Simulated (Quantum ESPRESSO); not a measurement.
# TlBi2 (P6/mmm): phonons by level of theory, part 2 of 3

Wanted: the same phonon run on TlBi2 (P6/mmm) at several levels.

Quantum ESPRESSO 7.5; DFT LDA, scalar-relativistic, plane waves, PseudoDojo norm-conserving pseudopotentials.

So far. Step 2 (A probe with smearing): No gap opens on this mesh, so smearing is kept; the start stands at -3.1 GPa. Step 4 (Ground state): The cell stands at -0.005 GPa, close enough for phonons.

## 5. Zone-centre response

At q = 0 one unit cell holds all displacements; symmetry groups them into irreducible representations that are solved one by one. With smeared occupations no response to a homogeneous field can be asked.

Input file ph.in:

```
phonons
 &inputph
    prefix='x',
    outdir='./tmp',
    fildyn='g.dyn',
    tr2_ph=1.0d-18,
    alpha_mix(1)=0.4,
    nmix_ph=8,
 /
0.000000000000 0.000000000000 0.000000000000
```

The run is started by

```bash
$ OMP_NUM_THREADS=1 mpirun -n 4 ph.x -nk 4 -in ph.in > ph.out
```

What it wrote:

```text
[banners, grids, parts of the stress and lines that vanish by symmetry left out]
[banner, memory and clock lines left out]
Program PHONON v.7.5

     ./tmp/x.save/

     IMPORTANT: XC functional enforced from input :
     Exchange-correlation= PW
                           (   1   4   0   0   0   0   0)
     Any further DFT definition will be discarded
     Please, verify this is what you really want

     G-vector sticks info

     Reading collected, re-writing distributed wavefunctions in ./tmp/

     Number and degeneracy of irreps per q-point
       N         xq(1)         xq(2)         xq(3)   N irreps
       1   0.000000000   0.000000000   0.000000000       6
        1   2   1   1   2   2

     Calculation of q =    0.0000000   0.0000000   0.0000000

     phonons

     bravais-lattice index     =            0
     lattice parameter (alat)  =      10.5993  a.u.
     unit-cell volume          =     601.1341 (a.u.)^3
     number of atoms/cell      =            3
     number of atomic types    =            2
     kinetic-energy cut-off    =      70.0000  Ry
     charge density cut-off    =     280.0000  Ry
     convergence threshold     =      1.0E-18
     beta                      =       0.4000
     number of iterations used =            8
     Exchange-correlation= PW
                           (   1   4   0   0   0   0   0)

     celldm(1)=   10.59929  celldm(2)=    0.00000  celldm(3)=    0.00000
     celldm(4)=    0.00000  celldm(5)=    0.00000  celldm(6)=    0.00000

     crystal axes: (cart. coord. in units of alat)
               a(1) = (  1.0000  0.0000  0.0000 )
               a(2) = ( -0.5000  0.8660  0.0000 )
               a(3) = (  0.0000  0.0000  0.5829 )

     reciprocal axes: (cart. coord. in units 2 pi/alat)
               b(1) = (  1.0000  0.5774 -0.0000 )
               b(2) = (  0.0000  1.1547  0.0000 )
               b(3) = (  0.0000 -0.0000  1.7155 )

     Atoms inside the unit cell:

     Cartesian axes

     site n.  atom      mass           positions (alat units)
        1  Tl    204.3800   tau(    1) = (    0.00000    0.00000    0.00000  )
        2  Bi    208.9804   tau(    2) = (    0.50000    0.28868    0.29146  )
        3  Bi    208.9804   tau(    3) = (   -0.00000    0.57735    0.29146  )

     Computing dynamical matrix for
                    q = (   0.0000000   0.0000000   0.0000000 )

     25 Sym.Ops. (with q -> -q+G )

     G cutoff =  796.8051  (  47625 G-vectors)     FFT grid: ( 60, 60, 36)

     number of k points=    84  Marzari-Vanderbilt smearing, width (Ry)=  0.0200
                       cart. coord. in units 2pi/alat
        k(    1) = (   0.0000000   0.0000000   0.0000000), wk =   0.0020576
        k(    2) = (   0.0000000   0.0000000   0.1429581), wk =   0.0041152
        k(    3) = (   0.0000000   0.0000000   0.2859162), wk =   0.0041152
        [... further k-points left out ...]

     PseudoPot. # 1 for Tl read from file:
     ./pseudo/Tl.upf
     Pseudo is Norm-conserving + core correction, Zval = 13.0
     Using radial grid of 1936 points,  6 beta functions with:
                l(1) =   0
                l(2) =   0
                l(3) =   1
                l(4) =   1
                l(5) =   2
                l(6) =   2

     PseudoPot. # 2 for Bi read from file:
     ./pseudo/Bi.upf
     Pseudo is Norm-conserving + core correction, Zval = 15.0
     Using radial grid of 1454 points,  6 beta functions with:
                l(1) =   0
                l(2) =   0
                l(3) =   1
                l(4) =   1
                l(5) =   2
                l(6) =   2

     Mode symmetry, D_6h(6/mmm) point group:

     Atomic displacements:
     There are    6 irreducible representations

     Representation     1      1 modes -  To be done

     Representation     2      2 modes -  To be done

     Representation     3      1 modes -  To be done

     Representation     4      1 modes -  To be done

     Representation     5      2 modes -  To be done

     Representation     6      2 modes -  To be done

     Alpha used in Ewald sum =   2.6000

     Representation #   1 mode #   1

     Self-consistent Calculation
      iter #   1   av.it.:   7.5
      thresh= 1.000E-02 alpha_mix =  0.400 |ddv_scf|^2 =  4.094E-06
      iter #   2   av.it.:  12.0
      thresh= 2.023E-04 alpha_mix =  0.400 |ddv_scf|^2 =  9.559E-08
      iter #   3   av.it.:  12.4
      thresh= 3.092E-05 alpha_mix =  0.400 |ddv_scf|^2 =  4.313E-09
      iter #   4   av.it.:  12.7
      thresh= 6.567E-06 alpha_mix =  0.400 |ddv_scf|^2 =  2.064E-11
      iter #   5   av.it.:  11.9
      thresh= 4.543E-07 alpha_mix =  0.400 |ddv_scf|^2 =  2.629E-12
      iter #   6   av.it.:  12.6
      thresh= 1.621E-07 alpha_mix =  0.400 |ddv_scf|^2 =  7.466E-15
      iter #   7   av.it.:  12.8
      thresh= 8.641E-09 alpha_mix =  0.400 |ddv_scf|^2 =  8.933E-17
      iter #   8   av.it.:  12.3
      thresh= 9.451E-10 alpha_mix =  0.400 |ddv_scf|^2 =  9.777E-18
      iter #   9   av.it.:  12.9
      thresh= 3.127E-10 alpha_mix =  0.400 |ddv_scf|^2 =  1.270E-20

     End of self-consistent calculation

     Convergence has been achieved

     Representation #   2 modes #   2   3

     Self-consistent Calculation
      iter #   1   av.it.:   9.1
      thresh= 1.000E-02 alpha_mix =  0.400 |ddv_scf|^2 =  8.787E-06
      iter #   2   av.it.:  14.2
      thresh= 2.964E-04 alpha_mix =  0.400 |ddv_scf|^2 =  3.008E-07
      iter #   3   av.it.:  14.0
      thresh= 5.484E-05 alpha_mix =  0.400 |ddv_scf|^2 =  2.386E-09
      iter #   4   av.it.:  15.1
      thresh= 4.885E-06 alpha_mix =  0.400 |ddv_scf|^2 =  3.292E-11
      iter #   5   av.it.:  14.2
      thresh= 5.738E-07 alpha_mix =  0.400 |ddv_scf|^2 =  2.672E-12
[...]
End of self-consistent calculation

     Convergence has been achieved

     Representation #   3 mode #   4

     Self-consistent Calculation
[...]
End of self-consistent calculation

     Convergence has been achieved

     Representation #   4 mode #   5

     Self-consistent Calculation
[...]
End of self-consistent calculation

     Convergence has been achieved

     Representation #   5 modes #   6   7

     Self-consistent Calculation
[...]
End of self-consistent calculation

     Convergence has been achieved

     Representation #   6 modes #   8   9

     Self-consistent Calculation
[...]
iter #   4   av.it.:  14.4
      thresh= 4.547E-06 alpha_mix =  0.400 |ddv_scf|^2 =  2.745E-10
      iter #   5   av.it.:  14.6
      thresh= 1.657E-06 alpha_mix =  0.400 |ddv_scf|^2 =  3.163E-12
      iter #   6   av.it.:  14.4
      thresh= 1.779E-07 alpha_mix =  0.400 |ddv_scf|^2 =  3.066E-13
      iter #   7   av.it.:  15.1
      thresh= 5.537E-08 alpha_mix =  0.400 |ddv_scf|^2 =  9.900E-15
      iter #   8   av.it.:  15.1
      thresh= 9.950E-09 alpha_mix =  0.400 |ddv_scf|^2 =  3.277E-16
      iter #   9   av.it.:  15.1
      thresh= 1.810E-09 alpha_mix =  0.400 |ddv_scf|^2 =  4.230E-18
      iter #  10   av.it.:  14.5
      thresh= 2.057E-10 alpha_mix =  0.400 |ddv_scf|^2 =  7.527E-19

     End of self-consistent calculation

     Convergence has been achieved

     Number of q in the star =    1
     List of q in the star:
          1   0.000000000   0.000000000   0.000000000

     Diagonalizing the dynamical matrix

     q = (    0.000000000   0.000000000   0.000000000 )

 **************************************************************************
     freq (    1) =      -0.017261 [THz] =      -0.575780 [cm-1]
     freq (    2) =       0.013153 [THz] =       0.438729 [cm-1]
     freq (    3) =       0.013153 [THz] =       0.438729 [cm-1]
     freq (    4) =       0.838077 [THz] =      27.955255 [cm-1]
     freq (    5) =       0.867376 [THz] =      28.932544 [cm-1]
     freq (    6) =       1.761819 [THz] =      58.767965 [cm-1]
     freq (    7) =       1.761819 [THz] =      58.767965 [cm-1]
     freq (    8) =       2.512923 [THz] =      83.822103 [cm-1]
     freq (    9) =       2.512923 [THz] =      83.822103 [cm-1]
 **************************************************************************

     Mode symmetry, D_6h(6/mmm) point group:

     freq (   1-   1) =         -0.6  [cm-1]   --> A_2u            I
     freq (   2-   3) =          0.4  [cm-1]   --> E_1u            I
     freq (   4-   4) =         28.0  [cm-1]   --> B_1g
     freq (   5-   5) =         28.9  [cm-1]   --> A_2u            I
     freq (   6-   7) =         58.8  [cm-1]   --> E_1u            I
     freq (   8-   9) =         83.8  [cm-1]   --> E_2g            R
```

The job ended after 23 min (4 MPI ranks of Arm Neoverse V2, shared host; 1.5 h of CPU time).

This step gave:

| Property | Result |
| --- | --- |
| largest acoustic frequency at the zone centre before the sum rule | -0.58 cm⁻¹ |
| highest optical zone-centre mode (no LO-TO term) | 83.82 cm⁻¹ |
| lowest optical zone-centre mode | 27.96 cm⁻¹ |

The acoustic modes at Γ come out as far as 0.6 cm⁻¹ from zero, where they should vanish, a small numerical error.

## 6. Zone-centre analysis

A rigid shift of the crystal must cost nothing, but grids and finite bases break this; the acoustic sum rule is imposed before the matrix is diagonalised again.

Input file dynmat.in:

```
 &input
    fildyn='g.dyn',
    asr='crystal',
    fileig='dynmat.eig',
 /
```

The run is started by

```bash
$ dynmat.x -in dynmat.in > dynmat.out
```

What it wrote:

```text
[banner, memory and clock lines left out]
Program DYNMAT v.7.5

     Reading Dynamical Matrix from file g.dyn
     ...Force constants read
     ...epsilon and Z* not read (not found on file)
     Acoustic Sum Rule: || Z*(ASR) - Z*(orig)|| =    0.000000E+00
     Acoustic Sum Rule: ||dyn(ASR) - dyn(orig)||=    8.483409E-06
     A direction for q was not specified:TO-LO splitting will be absent

     Polarizability (A^3 units)
     multiply by 1.000000 for Clausius-Mossotti correction
         0.000000    0.000000    0.000000
         0.000000    0.000000    0.000000
         0.000000    0.000000    0.000000

     IR activities are in (D/A)^2/amu units

# mode   [cm-1]    [THz]      IR
    1      0.00    0.0000    0.0000
    2      0.00    0.0000    0.0000
    3      0.00    0.0000    0.0000
    4     27.96    0.8381    0.0000
    5     28.93    0.8674    0.0000
    6     58.77    1.7618    0.0000
    7     58.77    1.7618    0.0000
    8     83.82    2.5129    0.0000
    9     83.82    2.5129    0.0000

[end of the log left out, with the tail of the file of modes that dynmat.x writes under the same name]
```

Elapsed: 0.47 s, on 1 thread.

Unit eigenvectors of the mass-weighted matrix after the sum rule; no LO-TO term. The modes at Γ (shares of kinetic energy by element, %):

```csv
mode,frequency (cm⁻¹),Tl %,Bi %
1,0.0,33,67
2,0.0,33,67
3,0.0,33,67
4,28.0,0,100
5,28.9,67,33
6,58.8,67,33
7,58.8,67,33
8,83.8,0,100
9,83.8,0,100
```

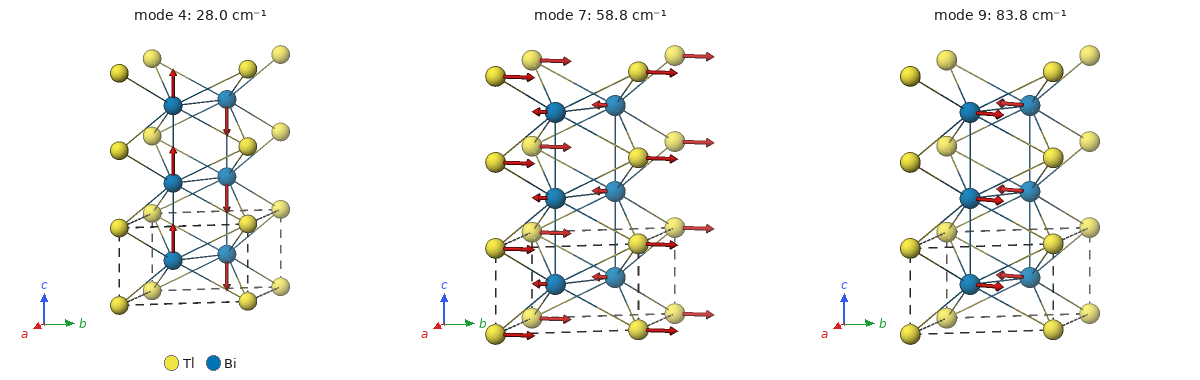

Displacement patterns of modes 4, 7 and 9 at Γ; arrows are exaggerated. 1×1×3 cells are drawn. Some periodic images of atoms are drawn too.

The rule moves no optical mode by more than 0.1 cm⁻¹.

## 7. Relaxing the cell and atoms, PBEsol, PseudoDojo NC

Each level has its own equilibrium cell, and frequencies belong to that cell.

The potential files change with the level, under the same file names as before.

This step: DFT PBEsol, scalar-relativistic, plane waves, PseudoDojo norm-conserving pseudopotentials (Quantum ESPRESSO 7.5).

Input file relax.in:

```
 &control
    calculation='vc-relax',
    prefix='x',
    outdir='./tmp',
    pseudo_dir='./pseudo',
    tprnfor=.true.,
    tstress=.true.,
    forc_conv_thr=2.0d-05,
    etot_conv_thr=1.0d-07,
    nstep=40,
 /
 &system
    ibrav=0,
    nat=3,
    ntyp=2,
    ecutwfc=79,
    occupations='smearing',
    smearing='mv',
    degauss=0.02,
 /
 &electrons
    conv_thr=1.0d-11,
    mixing_beta=0.7,
    electron_maxstep=100,
 /
 &ions
 /
 &cell
    press_conv_thr=0.2,
 /
ATOMIC_SPECIES
 Tl    204.3800  Tl.upf
 Bi    208.9804  Bi.upf
CELL_PARAMETERS angstrom
     5.608904538    0.000000000    0.000000000
    -2.804452268    4.857453817    0.000000000
     0.000000000    0.000000000    3.269550440
ATOMIC_POSITIONS crystal
 Tl     0.000000000   0.000000000   0.000000000
 Bi     0.666666667   0.333333333   0.500000000
 Bi     0.333333333   0.666666667   0.500000000
K_POINTS automatic
 9 9 12 0 0 0
```

The run is started by

```bash
$ OMP_NUM_THREADS=1 mpirun -n 4 pw.x -nk 4 -in relax.in > relax.out
```

What it wrote:

```text
[banners, grids, parts of the stress and lines that vanish by symmetry left out]
[banner, memory and clock lines left out]
Program PWSCF v.7.5

[...]
kinetic-energy cutoff     =      79.0000  Ry
     charge density cutoff     =     316.0000  Ry
     scf convergence threshold =      1.0E-11
[...]
energy convergence thresh.=      1.0E-07
     force convergence thresh. =      2.0E-05
     press convergence thresh. =      2.0E-01
     Exchange-correlation= PBESOL
                           (   1   4  10   8   0   0   0)
[...]
24 Sym. Ops., with inversion, found
[...]
number of k points=    84  Marzari-Vanderbilt smearing, width (Ry)=  0.0200
[...]
End of self-consistent calculation
[...]
the Fermi energy is    11.7501 ev
!    total energy              =    -449.09943042 Ry
[...]
press convergence thresh. =      2.0E-01
     Exchange-correlation= PBESOL
                           (   1   4  10   8   0   0   0)
[...]
24 Sym. Ops., with inversion, found
[...]
number of k points=    84  Marzari-Vanderbilt smearing, width (Ry)=  0.0200
[...]
c_bands:  1 eigenvalues not converged
[...]
End of self-consistent calculation
[...]
the Fermi energy is    11.2535 ev
!    total energy              =    -449.10043788 Ry
[...]
convergence has been achieved in  10 iterations
[...]
atom    1 type  1   force =     0.00000000   -0.00000000    0.00000000
     atom    2 type  2   force =    -0.00000000    0.00000000   -0.00000000
     atom    3 type  2   force =     0.00000000   -0.00000000    0.00000000
     Total force =     0.000000     Total SCF correction =     0.000000
[...]
total   stress  (Ry/bohr**3)                   (kbar)     P=       -0.02
[...]
XML data file, charge density, pseudopotentials, collected wavefunctions
```

Wall time 5.9 min (4 MPI ranks); 24 min of CPU time.

The steps of the relaxation:

```csv
step,energy less that of the first step (eV),largest force (eV/Å),volume (Å³)
1,0.0000,0.0000,89.08
2,-0.0064,0.0000,89.81
3,-0.0110,0.0000,90.62
4,-0.0137,0.0000,91.81
5,-0.0137,0.0000,91.87
6,-0.0137,0.0000,91.88
7,-0.0137,0.0000,91.89
8,-0.0137,0.0000,91.88
9,-0.0137,0.0000,91.87
10,-0.0137,0.0000,91.87
```

```csv
"conventional cell, symmetrised",before,after,change
a (Å),5.609,5.663,+1.0 %
b (Å),5.609,5.663,+1.0 %
c (Å),3.270,3.308,+1.2 %
volume (Å³/atom),29.69,30.62,+3.1 %
```

The relaxed structure:

```
CELL_PARAMETERS angstrom
5.66303 0.00000 0.00000
-2.83152 4.90433 0.00000
0.00000 0.00000 3.30785
ATOMIC_POSITIONS crystal
Tl 0.00000 0.00000 0.00000
Bi 0.66667 0.33333 0.50000
Bi 0.33333 0.66667 0.50000
```

This step gave:

```
volume per atom : 30.62 Å³
pressure        : -0.001333 GPa
```

The volume changes by +3.1 % from the cell with which this run began.

## 8. Ground state, PBEsol, PseudoDojo NC

Input file scf.in:

```
 &control
    calculation='scf',
    prefix='x',
    outdir='./tmp',
    pseudo_dir='./pseudo',
    tprnfor=.true.,
    tstress=.true.,
 /
 &system
    ibrav=0,
    nat=3,
    ntyp=2,
    ecutwfc=66.0,
    occupations='smearing',
    smearing='mv',
    degauss=0.02,
 /
 &electrons
    conv_thr=1.0d-12,
    mixing_beta=0.7,
    electron_maxstep=100,
 /
ATOMIC_SPECIES
 Tl    204.3800  Tl.upf
 Bi    208.9804  Bi.upf
CELL_PARAMETERS angstrom
     5.663030099    0.000000000    0.000000000
    -2.831515049    4.904327928    0.000000000
     0.000000000    0.000000000    3.307854760
ATOMIC_POSITIONS crystal
 Tl     0.000000000   0.000000000   0.000000000
 Bi     0.666666667   0.333333333   0.500000000
 Bi     0.333333333   0.666666667   0.500000000
K_POINTS automatic
 9 9 12 0 0 0
```

The run is started by

```bash
$ OMP_NUM_THREADS=1 mpirun -n 4 pw.x -nk 4 -in scf.in > scf.out
```

What it wrote:

```text
[banners, grids, parts of the stress and lines that vanish by symmetry left out]
[banner, memory and clock lines left out]
Program PWSCF v.7.5

[...]
kinetic-energy cutoff     =      66.0000  Ry
     charge density cutoff     =     264.0000  Ry
     scf convergence threshold =      1.0E-12
[...]
Exchange-correlation= PBESOL
                           (   1   4  10   8   0   0   0)
[...]
24 Sym. Ops., with inversion, found
[...]
number of k points=    84  Marzari-Vanderbilt smearing, width (Ry)=  0.0200
[...]
End of self-consistent calculation
[...]
the Fermi energy is    11.2535 ev
!    total energy              =    -449.10035975 Ry
[...]
convergence has been achieved in   9 iterations
[...]
atom    1 type  1   force =     0.00000000    0.00000000    0.00000000
     atom    2 type  2   force =     0.00000000    0.00000000    0.00000000
     atom    3 type  2   force =     0.00000000   -0.00000000    0.00000000
     Total force =     0.000000     Total SCF correction =     0.000000
[...]
total   stress  (Ry/bohr**3)                   (kbar)     P=       -0.36
[...]
XML data file, charge density, pseudopotentials, collected wavefunctions
```

The job ended after 45 s (4 MPI ranks; 3 min of CPU time).

Numbers from this step:

```
pressure : -0.03633 GPa
```

## 9. Linear response at Γ, PBEsol, PseudoDojo NC

It starts from a fresh copy of the ground state of step 8.

ph.in is that of step 5.

The run is started by

```bash
$ OMP_NUM_THREADS=1 mpirun -n 4 ph.x -nk 4 -in ph.in > ph.out
```

What it wrote:

```text
[banners, grids, parts of the stress and lines that vanish by symmetry left out]
[banner, memory and clock lines left out]
Program PHONON v.7.5

[...]
Exchange-correlation= PBESOL
                           (   1   4  10   8   0   0   0)
[...]
kinetic-energy cut-off    =      66.0000  Ry
     charge density cut-off    =     264.0000  Ry
     convergence threshold     =      1.0E-18
[...]
Exchange-correlation= PBESOL
                           (   1   4  10   8   0   0   0)
[...]
q = (   0.0000000   0.0000000   0.0000000 )
     25 Sym.Ops. (with q -> -q+G )
     G cutoff =  765.8429  (  44805 G-vectors)     FFT grid: ( 60, 60, 36)
     number of k points=    84  Marzari-Vanderbilt smearing, width (Ry)=  0.0200
[...]
Mode symmetry, D_6h(6/mmm) point group:
[...]
Representation #   1 mode #   1
[...]
End of self-consistent calculation
     Convergence has been achieved
     Representation #   2 modes #   2   3
[...]
Convergence has been achieved
     Representation #   6 modes #   8   9
[...]
End of self-consistent calculation
     Convergence has been achieved
[...]
q = (    0.000000000   0.000000000   0.000000000 )
[...]
freq (    1) =      -0.140265 [THz] =      -4.678752 [cm-1]
     freq (    2) =      -0.139910 [THz] =      -4.666900 [cm-1]
     freq (    3) =      -0.139910 [THz] =      -4.666900 [cm-1]
     freq (    4) =       0.794499 [THz] =      26.501627 [cm-1]
     freq (    5) =       0.920530 [THz] =      30.705569 [cm-1]
     freq (    6) =       1.723299 [THz] =      57.483076 [cm-1]
     freq (    7) =       1.723299 [THz] =      57.483076 [cm-1]
     freq (    8) =       2.414648 [THz] =      80.543997 [cm-1]
     freq (    9) =       2.414648 [THz] =      80.543997 [cm-1]
[...]
Mode symmetry, D_6h(6/mmm) point group:
     freq (   1-   1) =         -4.7  [cm-1]   --> A_2u            I
     freq (   2-   3) =         -4.7  [cm-1]   --> E_1u            I
     freq (   4-   4) =         26.5  [cm-1]   --> B_1g
     freq (   5-   5) =         30.7  [cm-1]   --> A_2u            I
     freq (   6-   7) =         57.5  [cm-1]   --> E_1u            I
     freq (   8-   9) =         80.5  [cm-1]   --> E_2g            R
```

Run time: 22 min. Hardware: 4 MPI ranks.

Read from the output:

| Quantity | Value |
| --- | --- |
| largest acoustic frequency at the zone centre before the sum rule | -4.68 cm⁻¹ |
| highest optical zone-centre mode (no LO-TO term) | 80.54 cm⁻¹ |
| lowest optical zone-centre mode | 26.5 cm⁻¹ |

The acoustic modes at Γ come out as far as 4.7 cm⁻¹ from zero, where they should vanish, a small numerical error.

(Part 2 of 3 ends here.)

[Host names and launcher messages were left out of these logs when they were recorded.]

[Logs are printed without paths, hosts, clocks, repeated set-up lines and the standing remarks that a program may print on its own settings, such as how far it seeks lower states.]

[Hosts, paths, dates, database ids (printed as entryN), source tags and the programs' standing remarks are cut or masked in the printed files.]
